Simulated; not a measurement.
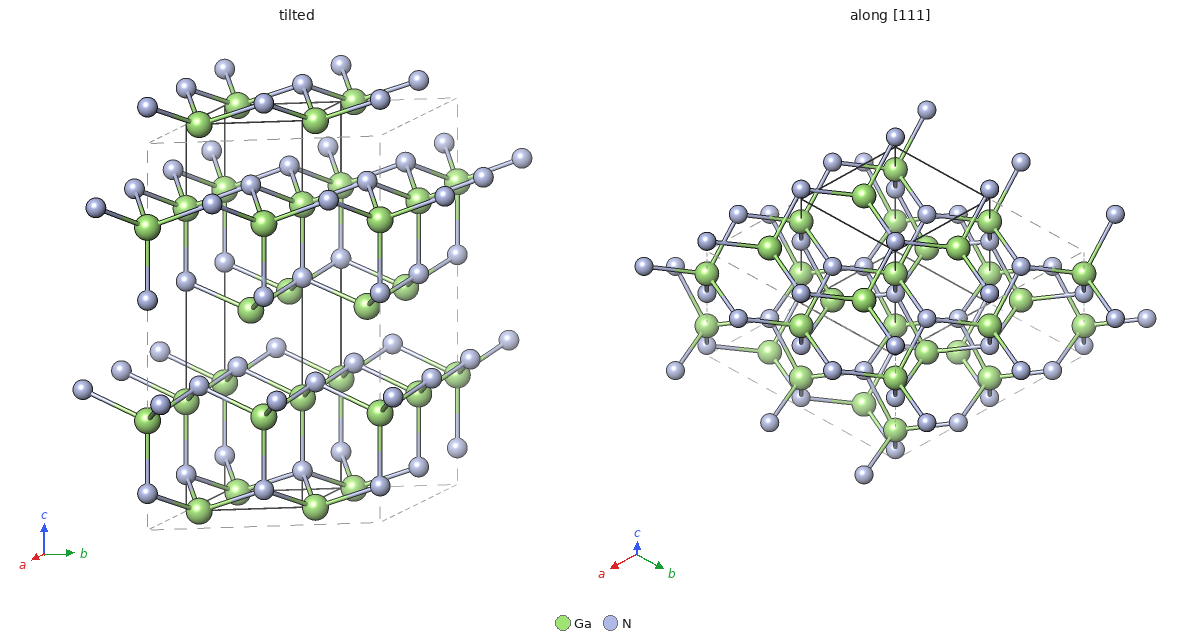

Ball-and-stick representation of a periodic structure, projected slightly off an axis and along [111]. The solid frame is a single conventional unit cell within a 2×2×1 block. Some neighbours outside the box are added. Cell: a = 3.126 Å, b = 3.126 Å, c = 10.349 Å, α = 90.00°, β = 90.00°, γ = 120.00°.

- Its composition is GaN.
- It is primitive hexagonal, space group P6_3mc (No. 186).
- The cell comprises 4 formula units: 4 Ga, 4 N.
- Ga takes two kinds of site: 2a with four N in a tetrahedral arrangement at about 1.9 Å; 2b with three N in a trigonal pyramidal arrangement at about 1.9 Å. N takes two kinds of site: 2b with three Ga in a trigonal pyramidal arrangement at about 1.9 Å; 2a with four Ga in a tetrahedral arrangement at about 1.9 Å.
- The bonds build GaN layers parallel to (001).

Its origin is a structure listed in the Materials Project. Earlier steps of the study, as a rule a relaxation of our own, may have changed the cell and positions, so they can lie some per cent off the listed ones. It was the input of a calculation with the program.

The r2SCAN single point behind this (8 atoms in its input) took 9.3 s of wall time on 2 threads of Intel Xeon 6975P-C (Granite Rapids), with a peak memory of 0.65 GiB. The host was shared, so the time is rough. The program was a development build.
